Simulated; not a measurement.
**HgTe: how the settings move a single-point run**

How sensitive is a single-point run of HgTe to its settings? A reference run comes first, then five runs with altered input.

Program: an electronic-structure code. Level of theory: reference: DFT, HSE06, plane waves, PAW. These are calculated values, not measurements.

6 further runs of the same task are left out: 6 that didn't finish.

### 1 The starting structure

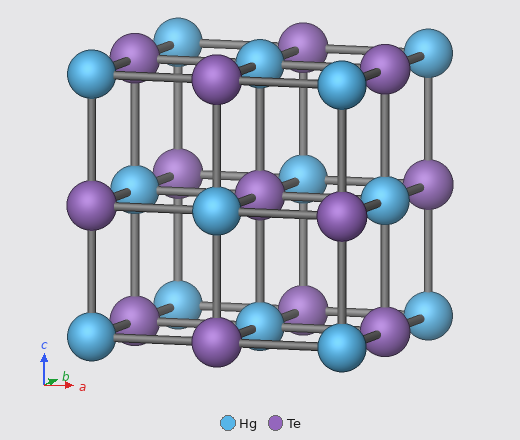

Start, viewed slightly off an axis; mercury blue, tellurium purple. Atoms on the faces are drawn again on the opposite ones. The cell drawn here is the conventional one.

Structure file:

```cif
data_structure
_symmetry_space_group_name_H-M 'Fm-3m'
_symmetry_Int_Tables_number 225
_cell_length_a 6.0408
_cell_length_b 6.0408
_cell_length_c 6.0408
_cell_angle_alpha 90.000
_cell_angle_beta 90.000
_cell_angle_gamma 90.000
_cell_volume 220.44
loop_
_atom_site_label
_atom_site_type_symbol
_atom_site_symmetry_multiplicity
_atom_site_Wyckoff_symbol
_atom_site_fract_x
_atom_site_fract_y
_atom_site_fract_z
_atom_site_occupancy
Hg1 Hg 4 a 0.00000 0.00000 0.00000 1
Te1 Te 4 b 0.50000 0.00000 0.00000 1
```

### 2 Reference

Input file input.yaml:

```yaml
crystal:
  lattice:
    - [0.0, 3.0204014056, 3.0204014056]
    - [3.0204014056, 0.0, 3.0204014056]
    - [3.0204014056, 3.0204014056, 0.0]
  atoms:
    - { symbol: Hg, position: [0.0, 0.0, 0.0] }
    - { symbol: Te, position: [0.5, 0.5, 0.5] }
kpoints:
  mp_grid: { grid: [4, 4, 4] }
hamiltonian:
  xc: hse06
scf:
  occupations: { method: fermi_dirac, width: 0.02 }
  n_extra_bands: 4
output:
  forces: true
  stress: true
  eigenvalues: true
```

On the command line:

```sh
$ dft run input.yaml --threads 4 --pin off --max-ram 3686MiB --backend cpu --events-out ev --progress --plain --runs-dir out
```

The log of the run, cut to the lines that bear on the results:

```text
Warning: output.stress: scf.convergence.dr2_threshold = 1e-7 eV (the SCF's general default) is looser than the 2e-10 eV advised for a printed stress (1e-10 eV for each atom of the cell: 2). What an SCF threshold leaves in a stress goes as its square root, and in the free energy as the [...]
Warning: output.stress: scf.exx.energy_threshold = 1e-6 eV is looser than the 2e-8 eV advised for a stress under a hybrid functional (1e-8 eV for each atom of the cell: 2). Every SCF of the exchange loop can meet its threshold on dr2 while the loop round them stops early: no threshold on [...]
Warning: RAYON_NUM_THREADS=4 ignored (pool sized by the plan → 4); use --threads N
scf.n_extra_bands = 4 over 18 filled bands (N_el = 36.0): the run solves 22 bands
[...]
Pseudopotentials: kind: paw
Pseudopotential: Hg, paw, valence charge 20, recommended cutoff 420 eV (normal), Hg.paw
Pseudopotential: Te, paw, valence charge 16, recommended cutoff 420 eV (normal), Te.paw
Functional definition: HSE06
[...]
Crystal: 2 atoms, lattice volume = 55.109 Å³
Basis set: ecut = 420 eV, 1067 PW (Γ), exchange–correlation on 60×60×60 points (8 copies of the dense FFT grid, shifted against one another)
Bands: 22, of which v1, the nominal top of the filled ones, is band 18 counted from 1 (17 counted from 0)
Symmetry: 48 space group operations
Space group: Fm-3m (ITA 225), of the structure as read, at distance tolerance 3.8e-5 Å
k-points: 8 of 64
[...]
SCF iter   1: F=—  HF=-20793.227423 eV  |F-HF|=—  |Δ(HF+E_count)|=         —  Δρ=5.04e-3  dr2=2.45e-2  ethr=1.77e-3  ⟨swp⟩=7.2  Hψ=718  notcnv=0
[...]
Frozen-core exchange: fock
[...]
SCF 2 stopped early in 5 iterations: F = -20800.970200 eV  dr2 = 1.97e-7
hybrid outer 1: dexx = +1.225e-2 eV, tail = 7.48e-5 eV
[...]
Frozen-core exchange: fock
[...]
SCF iter   3: F=-20800.970290 eV  HF=-20800.970290 eV  |F-HF|=2.59e-9  |Δ(HF+E_count)|=   2.26e-9  Δρ=5.62e-6  dr2=5.16e-9  ethr=2.00e-10  ⟨swp⟩=3.4  Hψ=442  notcnv=0
[...]
hybrid outer 2: dexx = +3.609e-7 eV, tail = 3.85e-8 eV, Δε = 1.68e-3 eV (about 5.60e-5 eV left of the loop's levels)
hybrid SCF converged: 2 outer / 8 inner (+8 warm-up), last move |dexx| = 3.61e-7 eV, tail = 3.85e-8 eV
Stability not checked: this state was not tested for a lower state beside it, because the functional holds exact exchange (a hybrid, or Hartree-Fock), whose exchange loop this test does not read (fock_operator; see scf.lower_state_search)
Free energy (F): -20800.970290 eV
Frozen-core exchange: fock
[...]
E sigma→0 (E₀):  -20800.968557 eV
Entropy (-TS):   -0.003466 eV (-1.733 meV/atom)
Fermi energy:    11.646634 eV
[...]
--- Forces (eV/Å), atoms counted from 1 ---
  atom   1  Hg    -0.00000000     0.00000000     0.00000000
  atom   2  Te     0.00000000     0.00000000    -0.00000000
[...]
--- Stress (GPa, compression-positive) ---
        2.374183      -0.000000      -0.000000
        0.000000       2.374183       0.000000
       -0.000000      -0.000000       2.374183
  P = ⅓ Tr σ = 2.3742 GPa (23.742 kbar)
--- Band table (eV; the first three rows and the last of 8) ---
  k-point 0: bands = ["-108.4371", "-55.6339", "-55.6339", "-55.6339", "-27.6082", "-27.6082", "-27.5999", "-27.5999", "-27.5999", "-2.0593", "3.1581", "3.1581", "3.2270", "3.2270", "3.2270", "10.5206", "10.5206", "10.5206", "11.0476", "19.7689", "19.7689", "19.7689"]
[...]
```

Run time: 6.7 s. Hardware: 4 threads of an Arm CPU, shared host; peak memory 0.79 GiB.

### 3 Variant: exchange pbe, correlation pbe, coeff 1.0, omega 0.2078

Edit input.yaml of step 2 so:

```diff
@@ -11,3 +11,6 @@
 hamiltonian:
-  xc: hse06
+  xc:
+    exchange: pbe
+    correlation: pbe
+    exx: { coeff: 1.0, omega: 0.2078 }
 scf:
```

On the command line:

```sh
$ dft run input.yaml --threads 4 --pin off --max-ram 3686MiB --backend cpu --events-out ev --progress --plain --runs-dir out
```

The log of the run, cut to the lines that bear on the results:

```text
Warning: output.stress: scf.convergence.dr2_threshold = 1e-7 eV (the SCF's general default) is looser than the 2e-10 eV advised for a printed stress (1e-10 eV for each atom of the cell: 2). What an SCF threshold leaves in a stress goes as its square root, and in the free energy as the [...]
Warning: output.stress: scf.exx.energy_threshold = 1e-6 eV is looser than the 2e-8 eV advised for a stress under a hybrid functional (1e-8 eV for each atom of the cell: 2). Every SCF of the exchange loop can meet its threshold on dr2 while the loop round them stops early: no threshold on [...]
Warning: RAYON_NUM_THREADS=4 ignored (pool sized by the plan → 4); use --threads N
scf.n_extra_bands = 4 over 18 filled bands (N_el = 36.0): the run solves 22 bands
[...]
[... 3 set-up lines as earlier in the session ...]
Functional definition: unnamed
[...]
Crystal: 2 atoms, lattice volume = 55.109 Å³
Basis set: ecut = 420 eV, 1067 PW (Γ), exchange–correlation on 60×60×60 points (8 copies of the dense FFT grid, shifted against one another)
[...]
Frozen-core exchange: fock
[...]
SCF iter   3: F=-20825.246574 eV  HF=-20825.246574 eV  |F-HF|=5.49e-10  |Δ(HF+E_count)|=   8.03e-9  Δρ=9.88e-7  dr2=2.10e-9  ethr=3.13e-11  ⟨swp⟩=3.1  Hψ=434  notcnv=0  defer=1
[...]
hybrid outer 6: dexx = +5.789e-8 eV, tail = 1.09e-8 eV, Δε = 4.83e-4 eV (about 8.76e-5 eV left of the loop's levels)
hybrid SCF converged: 6 outer / 32 inner (+8 warm-up), last move |dexx| = 5.79e-8 eV, tail = 1.09e-8 eV
Stability not checked: this state was not tested for a lower state beside it, because the functional holds exact exchange (a hybrid, or Hartree-Fock), whose exchange loop this test does not read (fock_operator; see scf.lower_state_search)
Free energy (F): -20825.246574 eV
Frozen-core exchange: fock
[...]
E sigma→0 (E₀):  -20825.244920 eV
Entropy (-TS):   -0.003308 eV (-1.654 meV/atom)
Fermi energy:    10.243061 eV
[...]
--- Forces (eV/Å), atoms counted from 1 ---
  atom   1  Hg    -0.00000000     0.00000000     0.00000000
  atom   2  Te    -0.00000000     0.00000000    -0.00000000
[...]
--- Stress (GPa, compression-positive) ---
       -2.068857      -0.000000       0.000000
        0.000000      -2.068857      -0.000000
        0.000000       0.000000      -2.068857
  P = ⅓ Tr σ = -2.0689 GPa (-20.689 kbar)
--- Band table (eV; the first three rows and the last of 8) ---
[... band rows left out ...]
[...]
```

It took 10 s on 4 threads of an Arm CPU, shared host; peak memory 0.8 GiB.

After a change of functional the difference of the totals has no physical meaning; the pressure goes from 2.4 to -2.1 GPa. At this fixed cell a lower pressure means that this functional prefers a smaller volume than the reference. Cost: 40 SCF cycles against 16, 10 s against 6.7 s.

### 4 Variant: exchange pbe, correlation pbe, coeff 0.05

Edit input.yaml of step 2 so:

```diff
@@ -11,3 +11,3 @@
 hamiltonian:
-  xc: hse06
+  xc: { exchange: pbe, correlation: pbe, exx: { coeff: 0.05 } }
 scf:
```

On the command line:

```sh
$ dft run input.yaml --threads 4 --pin off --max-ram 3686MiB --backend cpu --events-out ev --progress --plain --runs-dir out
```

The log of the run, cut to the lines that bear on the results:

```text
Warning: output.stress: scf.convergence.dr2_threshold = 1e-7 eV (the SCF's general default) is looser than the 2e-10 eV advised for a printed stress (1e-10 eV for each atom of the cell: 2). What an SCF threshold leaves in a stress goes as its square root, and in the free energy as the [...]
Warning: output.stress: scf.exx.energy_threshold = 1e-6 eV is looser than the 2e-8 eV advised for a stress under a hybrid functional (1e-8 eV for each atom of the cell: 2). Every SCF of the exchange loop can meet its threshold on dr2 while the loop round them stops early: no threshold on [...]
Warning: RAYON_NUM_THREADS=4 ignored (pool sized by the plan → 4); use --threads N
scf.n_extra_bands = 4 over 18 filled bands (N_el = 36.0): the run solves 22 bands
[...]
[... 4 set-up lines as earlier in the session ...]
[...]
Crystal: 2 atoms, lattice volume = 55.109 Å³
Basis set: ecut = 420 eV, 1067 PW (Γ), exchange–correlation on 60×60×60 points (8 copies of the dense FFT grid, shifted against one another)
[...]
Frozen-core exchange: fock
[...]
hybrid outer 1: dexx = +4.878e-4 eV, tail = 2.69e-7 eV
Frozen-core exchange: fock
[...]
SCF iter   4: F=-20793.994494 eV  HF=-20793.994494 eV  |F-HF|=5.24e-9  |Δ(HF+E_count)|=   1.11e-5  Δρ=3.60e-6  dr2=7.14e-9  ethr=1.85e-12 (applied; sched 1.00e-12)  ⟨swp⟩=4.8  Hψ=610  notcnv=0
[...]
hybrid outer 2: dexx = +1.852e-9 eV, tail = 1.55e-8 eV, Δε = 2.31e-4 eV (about 7.81e-5 eV left of the loop's levels)
hybrid SCF converged: 2 outer / 11 inner (+9 warm-up), last move |dexx| = 1.85e-9 eV, tail = 1.55e-8 eV
Stability not checked: this state was not tested for a lower state beside it, because the functional holds exact exchange (a hybrid, or Hartree-Fock), whose exchange loop this test does not read (fock_operator; see scf.lower_state_search)
Free energy (F): -20793.994494 eV
Frozen-core exchange: fock
[...]
E sigma→0 (E₀):  -20793.992758 eV
Entropy (-TS):   -0.003473 eV (-1.736 meV/atom)
Fermi energy:    11.945217 eV
[...]
--- Forces (eV/Å), atoms counted from 1 ---
  atom   1  Hg    -0.00000000     0.00000000    -0.00000000
  atom   2  Te     0.00000000    -0.00000000    -0.00000000
[...]
--- Stress (GPa, compression-positive) ---
        3.784478       0.000000       0.000000
       -0.000000       3.784478      -0.000000
       -0.000000       0.000000       3.784478
  P = ⅓ Tr σ = 3.7845 GPa (37.845 kbar)
--- Band table (eV; the first three rows and the last of 8) ---
[... band rows left out ...]
[...]
```

It took 5.9 s on 4 threads of an Arm CPU, shared host; peak memory 0.79 GiB.

A change of functional puts the total energy on another scale; the pressure goes from 2.4 to 3.8 GPa. At this fixed cell a higher pressure means that this functional prefers a larger volume than the reference.

### 5 Changing settings: exchange pbe, correlation pbe, coeff 0.1, omega 0.5

Edit input.yaml of step 2 so:

```diff
@@ -11,3 +11,3 @@
 hamiltonian:
-  xc: hse06
+  xc: { exchange: pbe, correlation: pbe, exx: { coeff: 0.1, omega: 0.5 } }
 scf:
```

On the command line:

```sh
$ dft run input.yaml --threads 4 --pin off --max-ram 3686MiB --backend cpu --events-out ev --progress --plain --runs-dir out
```

The log of the run, cut to the lines that bear on the results:

```text
Warning: output.stress: scf.convergence.dr2_threshold = 1e-7 eV (the SCF's general default) is looser than the 2e-10 eV advised for a printed stress (1e-10 eV for each atom of the cell: 2). What an SCF threshold leaves in a stress goes as its square root, and in the free energy as the [...]
Warning: output.stress: scf.exx.energy_threshold = 1e-6 eV is looser than the 2e-8 eV advised for a stress under a hybrid functional (1e-8 eV for each atom of the cell: 2). Every SCF of the exchange loop can meet its threshold on dr2 while the loop round them stops early: no threshold on [...]
Warning: RAYON_NUM_THREADS=4 ignored (pool sized by the plan → 4); use --threads N
scf.n_extra_bands = 4 over 18 filled bands (N_el = 36.0): the run solves 22 bands
[...]
[... 4 set-up lines as earlier in the session ...]
[...]
Crystal: 2 atoms, lattice volume = 55.109 Å³
Basis set: ecut = 420 eV, 1067 PW (Γ), exchange–correlation on 60×60×60 points (8 copies of the dense FFT grid, shifted against one another)
[...]
Frozen-core exchange: fock
[...]
hybrid outer 1: dexx = +3.999e-4 eV, tail = 1.61e-6 eV
[...]
Frozen-core exchange: fock
[...]
SCF iter   2: F=-20796.234087 eV  HF=-20796.234087 eV  |F-HF|=3.20e-10  |Δ(HF+E_count)|=   1.60e-8  Δρ=3.50e-6  dr2=3.22e-9  ethr=2.77e-10  ⟨swp⟩=3.0  Hψ=421  notcnv=0
[...]
hybrid outer 2: dexx = +5.093e-9 eV, tail = 8.53e-9 eV, Δε = 3.55e-4 eV (about 3.57e-5 eV left of the loop's levels)
hybrid SCF converged: 2 outer / 7 inner (+9 warm-up), last move |dexx| = 5.09e-9 eV, tail = 8.53e-9 eV
Stability not checked: this state was not tested for a lower state beside it, because the functional holds exact exchange (a hybrid, or Hartree-Fock), whose exchange loop this test does not read (fock_operator; see scf.lower_state_search)
Free energy (F): -20796.234087 eV
Frozen-core exchange: fock
[...]
E sigma→0 (E₀):  -20796.232288 eV
Entropy (-TS):   -0.003598 eV (-1.799 meV/atom)
Fermi energy:    11.946604 eV
[...]
--- Forces (eV/Å), atoms counted from 1 ---
  atom   1  Hg    -0.00000000    -0.00000000    -0.00000000
  atom   2  Te     0.00000000    -0.00000000    -0.00000000
[...]
--- Stress (GPa, compression-positive) ---
        3.762854       0.000000       0.000000
       -0.000000       3.762854      -0.000000
       -0.000000       0.000000       3.762854
  P = ⅓ Tr σ = 3.7629 GPa (37.629 kbar)
--- Band table (eV; the first three rows and the last of 8) ---
[... band rows left out ...]
[...]
```

It took 6.5 s on 4 threads of an Arm CPU, shared host; peak memory 0.79 GiB.

A change of functional puts the total energy on another scale; the pressure goes from 2.4 to 3.8 GPa. At this fixed cell a higher pressure means that this functional prefers a larger volume than the reference.

### 6 Changed: singularity none

Edit input.yaml of step 2 so:

```diff
@@ -15,2 +15,3 @@
   n_extra_bands: 4
+  exx: { singularity: none }
 output:
```

On the command line:

```sh
$ dft run input.yaml --threads 4 --pin off --max-ram 3686MiB --backend cpu --events-out ev --progress --plain --runs-dir out
```

The log of the run, cut to the lines that bear on the results:

```text
Warning: output.stress: scf.convergence.dr2_threshold = 1e-7 eV (the SCF's general default) is looser than the 2e-10 eV advised for a printed stress (1e-10 eV for each atom of the cell: 2). What an SCF threshold leaves in a stress goes as its square root, and in the free energy as the [...]
Warning: output.stress: scf.exx.energy_threshold = 1e-6 eV is looser than the 2e-8 eV advised for a stress under a hybrid functional (1e-8 eV for each atom of the cell: 2). Every SCF of the exchange loop can meet its threshold on dr2 while the loop round them stops early: no threshold on [...]
Warning: RAYON_NUM_THREADS=4 ignored (pool sized by the plan → 4); use --threads N
scf.n_extra_bands = 4 over 18 filled bands (N_el = 36.0): the run solves 22 bands
[...]
[... 4 set-up lines as earlier in the session ...]
[...]
Crystal: 2 atoms, lattice volume = 55.109 Å³
Basis set: ecut = 420 eV, 1067 PW (Γ), exchange–correlation on 60×60×60 points (8 copies of the dense FFT grid, shifted against one another)
[...]
hybrid outer 1: dexx = +1.226e-2 eV, tail = 7.38e-5 eV
Frozen-core exchange: fock
[...]
SCF iter   3: F=-20800.970129 eV  HF=-20800.970129 eV  |F-HF|=2.47e-9  |Δ(HF+E_count)|=  9.86e-10  Δρ=5.65e-6  dr2=5.03e-9  ethr=1.90e-10  ⟨swp⟩=3.4  Hψ=439  notcnv=0
[...]
hybrid outer 2: dexx = +3.594e-7 eV, tail = 3.87e-8 eV, Δε = 1.67e-3 eV (about 5.57e-5 eV left of the loop's levels)
hybrid SCF converged: 2 outer / 8 inner (+8 warm-up), last move |dexx| = 3.59e-7 eV, tail = 3.87e-8 eV
Stability not checked: this state was not tested for a lower state beside it, because the functional holds exact exchange (a hybrid, or Hartree-Fock), whose exchange loop this test does not read (fock_operator; see scf.lower_state_search)
Free energy (F): -20800.970129 eV
Frozen-core exchange: fock
[...]
E sigma→0 (E₀):  -20800.968396 eV
Entropy (-TS):   -0.003466 eV (-1.733 meV/atom)
Fermi energy:    11.647002 eV
[...]
--- Forces (eV/Å), atoms counted from 1 ---
  atom   1  Hg    -0.00000000     0.00000000    -0.00000000
  atom   2  Te     0.00000000    -0.00000000     0.00000000
[...]
--- Stress (GPa, compression-positive) ---
        2.371428       0.000000       0.000000
        0.000000       2.371428      -0.000000
        0.000000      -0.000000       2.371428
  P = ⅓ Tr σ = 2.3714 GPa (23.714 kbar)
--- Band table (eV; the first three rows and the last of 8) ---
[... band rows left out ...]
[...]
```

It took 6.1 s on 4 threads of an Arm CPU, shared host; peak memory 0.8 GiB.

The run with the changed singularity converges; its total energy is not set against the reference here.

### 7 Changed: mixing.ndim 1

Edit input.yaml of step 2 so:

```diff
@@ -15,2 +15,4 @@
   n_extra_bands: 4
+  mixing: { ndim: 1 }
+  max_iter: 74
 output:
```

On the command line:

```sh
$ dft run input.yaml --threads 4 --pin off --max-ram 3686MiB --backend cpu --events-out ev --progress --plain --runs-dir out
```

The log of the run, cut to the lines that bear on the results:

```text
Warning: output.stress: scf.convergence.dr2_threshold = 1e-7 eV (the SCF's general default) is looser than the 2e-10 eV advised for a printed stress (1e-10 eV for each atom of the cell: 2). What an SCF threshold leaves in a stress goes as its square root, and in the free energy as the [...]
Warning: output.stress: scf.exx.energy_threshold = 1e-6 eV is looser than the 2e-8 eV advised for a stress under a hybrid functional (1e-8 eV for each atom of the cell: 2). Every SCF of the exchange loop can meet its threshold on dr2 while the loop round them stops early: no threshold on [...]
Warning: RAYON_NUM_THREADS=4 ignored (pool sized by the plan → 4); use --threads N
scf.n_extra_bands = 4 over 18 filled bands (N_el = 36.0): the run solves 22 bands
[...]
[... 4 set-up lines as earlier in the session ...]
[...]
Crystal: 2 atoms, lattice volume = 55.109 Å³
Basis set: ecut = 420 eV, 1067 PW (Γ), exchange–correlation on 60×60×60 points (8 copies of the dense FFT grid, shifted against one another)
[...]
hybrid outer 1: dexx = +1.217e-2 eV, tail = 1.22e-2 eV
[...]
Frozen-core exchange: fock
[...]
SCF iter   5: F=-20800.970290 eV  HF=-20800.970290 eV  |F-HF|=1.84e-9  |Δ(HF+E_count)|=   5.98e-9  Δρ=7.43e-6  dr2=8.28e-9  ethr=1.00e-10  ⟨swp⟩=2.6  Hψ=352  notcnv=0  defer=2
[...]
hybrid outer 2: dexx = +4.153e-7 eV, tail = 3.91e-8 eV, Δε = 2.17e-3 eV (about 7.49e-5 eV left of the loop's levels)
hybrid SCF converged: 2 outer / 12 inner (+14 warm-up), last move |dexx| = 4.15e-7 eV, tail = 3.91e-8 eV
Stability not checked: this state was not tested for a lower state beside it, because the functional holds exact exchange (a hybrid, or Hartree-Fock), whose exchange loop this test does not read (fock_operator; see scf.lower_state_search)
Free energy (F): -20800.970290 eV
Frozen-core exchange: fock
[...]
E sigma→0 (E₀):  -20800.968557 eV
Entropy (-TS):   -0.003466 eV (-1.733 meV/atom)
Fermi energy:    11.646614 eV
[...]
--- Forces (eV/Å), atoms counted from 1 ---
  atom   1  Hg    -0.00000000     0.00000000    -0.00000000
  atom   2  Te     0.00000000    -0.00000000     0.00000000
[...]
--- Stress (GPa, compression-positive) ---
        2.374309      -0.000000       0.000000
       -0.000000       2.374309       0.000000
        0.000000      -0.000000       2.374309
  P = ⅓ Tr σ = 2.3743 GPa (23.743 kbar)
--- Band table (eV; the first three rows and the last of 8) ---
[... band rows left out ...]
[...]
```

It took 6.3 s on 4 threads of an Arm CPU, shared host; peak memory 0.79 GiB.

The changed mixing doesn't alter the result here (within 0.5 meV/atom). Cost: 26 SCF cycles against 16.

### 8 All runs together

```
                                                      run     ending   energy change  pressure (GPa)  gap (eV)  force (eV/Å)  cycles   time
                                                reference  converged               0             2.4      0.00          0.00      16  6.7 s
1: exchange pbe, correlation pbe, coeff 1.0, omega 0.2078  converged  not comparable            -2.1      0.00          0.00      40   10 s
             2: exchange pbe, correlation pbe, coeff 0.05  converged  not comparable             3.8      0.00          0.00      20  5.9 s
   3: exchange pbe, correlation pbe, coeff 0.1, omega 0.5  converged  not comparable             3.8      0.00          0.00      16  6.5 s
                                      4: singularity none  converged               -             2.4      0.00          0.00      16  6.1 s
                                         5: mixing.ndim 1  converged    0.0 meV/atom             2.4      0.00          0.00      26  6.3 s
```

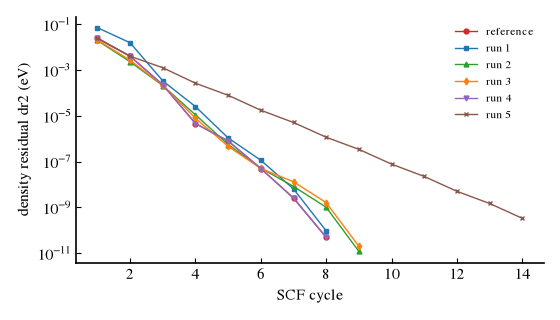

Residual by cycle in the longest SCF loop of each run; runs are numbered as in the table.

What this shows: «mixing.ndim 1» leaves the energy as it was.
